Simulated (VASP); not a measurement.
# NbCrP: cell size against the level of theory

How close do the usual functionals, with and without dispersion, come to the cell of NbCrP? The levels: LDA, PBEsol, r2SCAN, r2SCAN + rVV10, PBEsol + D3(BJ), BLYP + D3(BJ) and AM05. The start is a computed cell from the Materials Project.

Main program and level: VASP 6.6.1; LDA, spin-polarised from a ferromagnetic start; plane waves and PAW (Nb_sv, Cr_pv, P), in the first sound run; inputs show where later runs differ.

The experiments to compare with:

“First-order phase transition to a nonmagnetic ground state in nonsymmorphic NbCrP” (2020, arxiv:2011.03229) reports for NbCrP, orthorhombic TiNiSi-type, by single-crystal x-ray diffraction (Sn-flux grown twinned crystal, 300 K): lattice constant a (a, Pnma setting) 6.2275 ± 0.0006 Å [twinned Sn-flux crystal, refined composition NbCr0.995P; room temperature]; lattice constant b (b, Pnma setting) 3.5255 ± 0.0003 Å [twinned Sn-flux crystal, refined composition NbCr0.995P; room temperature]; lattice constant c (c, Pnma setting) 7.3775 ± 0.0006 Å [twinned Sn-flux crystal, refined composition NbCr0.995P; room temperature].

**1. Starting point**

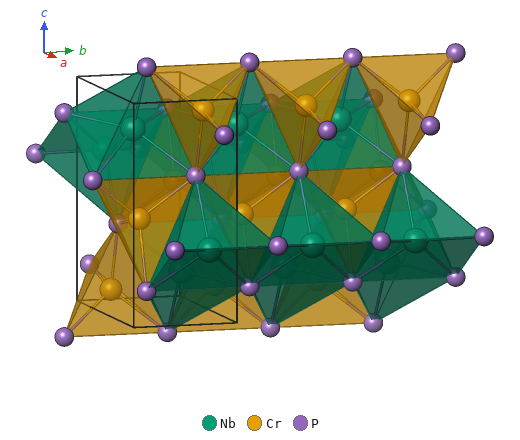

The cell as given, slightly off an axis (niobium teal, chromium orange, phosphorus purple). 1×3×1 cells are drawn. Some periodic images of atoms are drawn too.

Structure file:

```xyz
12
Lattice="6.2885 0.0000 0.0000 0.0000 3.5361 0.0000 0.0000 0.0000 7.4214" Properties=species:S:1:pos:R:3 pbc="T T T"
Nb    3.3332    0.8840    6.1353
Nb    0.1890    0.8840    4.9968
Nb    6.0995    2.6521    2.4246
Nb    2.9552    2.6521    1.2861
Cr    2.2451    2.6521    4.1723
Cr    0.8991    0.8840    0.4617
Cr    5.3893    2.6521    6.9597
Cr    4.0433    0.8840    3.2490
P     1.6973    0.8840    2.7502
P     4.8415    0.8840    0.9605
P     4.5912    2.6521    4.6712
P     1.4469    2.6521    6.4609
```

**2. Relaxation with LDA**

Properties are meant for the cell that this level of theory prefers, so cell and atoms are relaxed first (ISIF = 3) until forces and stress are small; EDIFFG sets the threshold. LDA, the lowest rung, knows the local density alone.

File INCAR:

```
SYSTEM = NbCrP
PREC = Accurate
ENCUT = 520
EDIFF = 1E-06
NELM = 100
ISMEAR = -1
SIGMA = 0.05
LREAL = .FALSE.
ALGO = Normal
GGA = CA
NBANDS = 87
ISPIN = 2
MAGMOM = 0 0 0 0 3 3 3 3 0 0 0 0
LASPH = .TRUE.
LMAXMIX = 4
LORBIT = 11
LWAVE = .FALSE.
LCHARG = .FALSE.
KPAR = 8
IBRION = 2
NSW = 60
ISIF = 3
EDIFFG = -0.01
```

File POSCAR:

```
NbCrP
1.0
    6.2884547106      0.0000000000      0.0000000000
    0.0000000000      3.5360822200      0.0000000000
    0.0000000000      0.0000000000      7.4213666007
Nb Cr P
4 4 4
Direct
    0.5300557600      0.2500000000      0.8267057800
    0.0300557600      0.2500000000      0.6732942200
    0.9699442400      0.7500000000      0.3267057700
    0.4699442400      0.7500000000      0.1732942300
    0.3570215600      0.7500000000      0.5622066200
    0.1429784400      0.2500000000      0.0622066200
    0.8570215600      0.7500000000      0.9377933800
    0.6429784400      0.2500000000      0.4377933800
    0.2699073200      0.2500000000      0.3705804100
    0.7699073200      0.2500000000      0.1294195900
    0.7300926800      0.7500000000      0.6294195900
    0.2300926800      0.7500000000      0.8705804100
```

File KPOINTS:

```
Automatic mesh
0
Gamma
4 6 3
0 0 0
```

The projector-augmented-wave data sets are Nb_sv, Cr_pv and P (PBE family, release 64).

Command:

```
$ mpirun -np 8 vasp_std
```

The log of the run:

```text
[banner, memory and clock lines left out]
running    8 mpi-ranks, on    1 nodes
 distrk:  each k-point on    1 cores,    8 groups
 distr:  one band on    1 cores,    1 groups

 POSCAR found type information on POSCAR NbCrP
 POSCAR found :  3 types and      12 ions
|                                                                             |
|           W    W    AA    RRRRR   N    N  II  N    N   GGGG   !!!           |
|           W    W   A  A   R    R  NN   N  II  NN   N  G    G  !!!           |
|           W    W  A    A  R    R  N N  N  II  N N  N  G       !!!           |
|           W WW W  AAAAAA  RRRRR   N  N N  II  N  N N  G  GGG   !            |
|           WW  WW  A    A  R   R   N   NN  II  N   NN  G    G                |
|           W    W  A    A  R    R  N    N  II  N    N   GGGG   !!!           |
|                                                                             |
|     For optimal performance we recommend to set                             |
|       NCORE = 2 up to number-of-cores-per-socket                            |
|     NCORE specifies how many cores store one orbital (NPAR=cpu/NCORE).      |
|     This setting can greatly improve the performance of VASP for DFT.       |
|     The default, NCORE=1 might be grossly inefficient on modern             |
|     multi-core architectures or massively parallel machines. Do your        |
|     Unfortunately you need to use the default for GW and RPA                |
|     calculations (for HF NCORE is supported but not extensively tested      |
|     yet).                                                                   |
|                                                                             |

|                                                                             |
|               ----> ADVICE to this user running VASP <----                  |
|                                                                             |
|     You enforced a specific xc type in the INCAR file but a different       |
|     [... a line on the potential file left out ...]
|     I HOPE YOU KNOW WHAT YOU ARE DOING!                                     |
|                                                                             |

 LDA part: xc-table for (Slater(with rela. corr.)+CA(PZ))
 , standard interpolation
 POSCAR, INCAR and KPOINTS ok, starting setup
 FFT: planning ... GRIDC
 FFT: planning ... GRID_SOFT
 FFT: planning ... GRID
 WAVECAR not read
 entering main loop
       N       E                     dE             d eps       ncg     rms          rms(c)
DAV:   1     0.158659118865E+04    0.15866E+04   -0.61606E+04  8376   0.151E+03
DAV:   2     0.184680552014E+02   -0.15681E+04   -0.15009E+04  8352   0.551E+02
DAV:   3    -0.116724047735E+03   -0.13519E+03   -0.12555E+03 11905   0.152E+02
DAV:   4    -0.129207231799E+03   -0.12483E+02   -0.12173E+02 12568   0.409E+01
DAV:   5    -0.130210616523E+03   -0.10034E+01   -0.99643E+00 14432   0.983E+00    0.390E+01
DAV:   6    -0.128298336004E+03    0.19123E+01   -0.68609E+01  9917   0.428E+01    0.298E+01
DAV:   7    -0.127088941438E+03    0.12094E+01   -0.55167E+01 10593   0.464E+01    0.261E+01
DAV:   8    -0.120964734708E+03    0.61242E+01   -0.12458E+01 10413   0.186E+01    0.570E+00
DAV:   9    -0.121109740941E+03   -0.14501E+00   -0.15852E+00 12824   0.418E+00    0.292E+00
DAV:  10    -0.121072329076E+03    0.37412E-01   -0.17674E-01 10944   0.169E+00    0.162E+00
DAV:  11    -0.121071009836E+03    0.13192E-02   -0.46205E-02 12424   0.916E-01    0.625E-01
DAV:  12    -0.121071529573E+03   -0.51974E-03   -0.66867E-03 12551   0.359E-01    0.266E-01
DAV:  13    -0.121071858588E+03   -0.32902E-03   -0.10511E-03 11576   0.130E-01    0.141E-01
DAV:  14    -0.121071928683E+03   -0.70095E-04   -0.17274E-04 13406   0.621E-02    0.643E-02
DAV:  15    -0.121071945278E+03   -0.16595E-04   -0.38177E-05 12800   0.260E-02    0.289E-02
DAV:  16    -0.121071947735E+03   -0.24575E-05   -0.77819E-06 11157   0.118E-02    0.114E-02
DAV:  17    -0.121071948091E+03   -0.35535E-06   -0.10206E-06  5313   0.519E-03
   1 F= -.12107195E+03 E0= -.12102129E+03  d E =-.121072E+03  mag=     4.3429
 curvature:   0.00 expect dE= 0.000E+00 dE for cont linesearch  0.000E+00
 trial: gam= 0.00000 g(F)=  0.276E-01 g(S)=  0.231E+01 ort = 0.000E+00 (trialstep = 0.100E+01)
 search vector abs. value=  0.234E+01
 bond charge predicted
       N       E                     dE             d eps       ncg     rms          rms(c)
DAV:   1    -0.158820382440E+03   -0.37748E+02   -0.90764E+02  8408   0.187E+02    0.702E+01
DAV:   2    -0.165063772998E+03   -0.62434E+01   -0.25859E+02  8992   0.102E+02    0.573E+01
DAV:   3    -0.131264238423E+03    0.33800E+02   -0.22489E+02  8838   0.101E+02    0.328E+01
DAV:   4    -0.120033941627E+03    0.11230E+02   -0.33149E+01  9661   0.287E+01    0.138E+01
DAV:   5    -0.119979740429E+03    0.54201E-01   -0.39283E+00 12736   0.690E+00    0.938E+00
DAV:   6    -0.119819215591E+03    0.16052E+00   -0.68403E-01 12665   0.371E+00    0.614E+00
DAV:   7    -0.119838194838E+03   -0.18979E-01   -0.56422E-01 13800   0.310E+00    0.214E+00
DAV:   8    -0.119851276420E+03   -0.13082E-01   -0.83477E-02 14120   0.957E-01    0.102E+00
DAV:   9    -0.119853221826E+03   -0.19454E-02   -0.29446E-02 13872   0.562E-01    0.436E-01
DAV:  10    -0.119855127538E+03   -0.19057E-02   -0.93750E-03 10850   0.502E-01    0.404E-01
DAV:  11    -0.119855185826E+03   -0.58288E-04   -0.17737E-03 13488   0.205E-01    0.307E-01
DAV:  12    -0.119854940288E+03    0.24554E-03   -0.65081E-04 10195   0.137E-01    0.916E-02
DAV:  13    -0.119854928812E+03    0.11476E-04   -0.17157E-04 12176   0.631E-02    0.155E-02
DAV:  14    -0.119854930708E+03   -0.18955E-05   -0.18081E-05 10200   0.201E-02    0.201E-02
DAV:  15    -0.119854931488E+03   -0.78032E-06   -0.21386E-06  7096   0.706E-03
   2 F= -.11985493E+03 E0= -.11979944E+03  d E =0.121702E+01  mag=     0.2877
[... from here on, the cycles between the ionic steps are left out ...]
   3 F= -.12145037E+03 E0= -.12138470E+03  d E =-.378420E+00  mag=     0.0006
   4 F= -.12145477E+03 E0= -.12138963E+03  d E =-.382824E+00  mag=     0.0044
   5 F= -.12145482E+03 E0= -.12138980E+03  d E =-.382869E+00  mag=    -0.0003
   6 F= -.12147952E+03 E0= -.12141628E+03  d E =-.247061E-01  mag=    -0.0010
   7 F= -.12148888E+03 E0= -.12142759E+03  d E =-.340638E-01  mag=    -0.0027
   8 F= -.12150552E+03 E0= -.12144534E+03  d E =-.166420E-01  mag=    -0.0053
   9 F= -.12151281E+03 E0= -.12145395E+03  d E =-.239299E-01  mag=    -0.0064
  10 F= -.12152432E+03 E0= -.12146677E+03  d E =-.115040E-01  mag=    -0.0048
  11 F= -.12153681E+03 E0= -.12148244E+03  d E =-.240036E-01  mag=    -0.0012
  12 F= -.12154036E+03 E0= -.12148662E+03  d E =-.354291E-02  mag=    -0.0004
  13 F= -.12154687E+03 E0= -.12149486E+03  d E =-.100584E-01  mag=    -0.0000
  14 F= -.12154755E+03 E0= -.12149622E+03  d E =-.107353E-01  mag=    -0.0000
  15 F= -.12154974E+03 E0= -.12149881E+03  d E =-.219059E-02  mag=    -0.0000
  16 F= -.12155055E+03 E0= -.12150006E+03  d E =-.300383E-02  mag=     0.0000
  17 F= -.12155100E+03 E0= -.12150039E+03  d E =-.446169E-03  mag=    -0.0000
  18 F= -.12155101E+03 E0= -.12150041E+03  d E =-.455354E-03  mag=     0.0000
  19 F= -.12155139E+03 E0= -.12150079E+03  d E =-.383187E-03  mag=     0.0000
  20 F= -.12155144E+03 E0= -.12150083E+03  d E =-.434015E-03  mag=     0.0000
  21 F= -.12155153E+03 E0= -.12150092E+03  d E =-.879486E-04  mag=     0.0000
  22 F= -.12155154E+03 E0= -.12150093E+03  d E =-.960205E-04  mag=    -0.0000
  23 F= -.12155161E+03 E0= -.12150094E+03  d E =-.694433E-04  mag=    -0.0000
  24 F= -.12155162E+03 E0= -.12150084E+03  d E =-.847252E-04  mag=    -0.0000
  25 F= -.12155163E+03 E0= -.12150088E+03  d E =-.946758E-04  mag=    -0.0000
  26 F= -.12155163E+03 E0= -.12150092E+03  d E =-.936915E-04  mag=     0.0000
  27 F= -.12155164E+03 E0= -.12150091E+03  d E =-.964576E-04  mag=     0.0000
  28 F= -.12155164E+03 E0= -.12150090E+03  d E =-.969942E-04  mag=    -0.0000
  29 F= -.12155167E+03 E0= -.12150088E+03  d E =-.336775E-04  mag=     0.0000
 ZBRENT: can't locate minimum, use default step
 trial-energy change:   -0.000034  1 .order   -0.000035   -0.000040   -0.000031
 step:   1.7686(harm=  1.9830)  dis= 0.00172  next Energy=  -121.551725 (dE=-0.888E-04)
 bond charge predicted
       N       E                     dE             d eps       ncg     rms          rms(c)
DAV:   1    -0.121550668446E+03    0.10016E-02   -0.54618E-02 11896   0.251E+00    0.113E-01
DAV:   2    -0.121551721412E+03   -0.10530E-02   -0.11267E-02  8442   0.440E-01    0.806E-02
DAV:   3    -0.121551759661E+03   -0.38249E-04   -0.75303E-04 11410   0.152E-01    0.720E-02
DAV:   4    -0.121551713070E+03    0.46591E-04   -0.13943E-04 11570   0.703E-02    0.374E-02
DAV:   5    -0.121551702290E+03    0.10780E-04   -0.41453E-05 13570   0.378E-02    0.903E-03
DAV:   6    -0.121551701872E+03    0.41871E-06   -0.41736E-06  8972   0.927E-03
  30 F= -.12155170E+03 E0= -.12150075E+03  d E =-.655042E-04  mag=     0.0000
 curvature:  -1.51 expect dE=-0.112E-03 dE for cont linesearch -0.182E-05
 trial: gam= 0.87733 g(F)=  0.257E-04 g(S)=  0.486E-04 ort =-0.129E-04 (trialstep = 0.621E+00)
 search vector abs. value=  0.159E-03
 reached required accuracy - stopping structural energy minimisation
```

It took 22 min on 8 MPI ranks of AMD EPYC 9R45, shared host; peak memory 5 GiB.

The logs omit lines about the potential files and the build; timing stands in the text.

[end of part 1 of 5]

[Lines on the potential files, build, host, timing and source positions are cut from VASP's logs without a mark.]

[Logs are printed without paths, hosts, clocks, repeated set-up lines and the standing remarks that a program may print on its own settings, such as how far it seeks lower states.]

[Hosts, paths, dates, database ids (printed as entryN), source tags and the programs' standing remarks are cut or masked in the printed files.]

[A measured line is paired with the nearest computed mode of its activity, which favours agreement.]

[In band tables of VASP the shares of atoms and orbitals are scaled to a sum of 1 inside the atoms' spheres.]
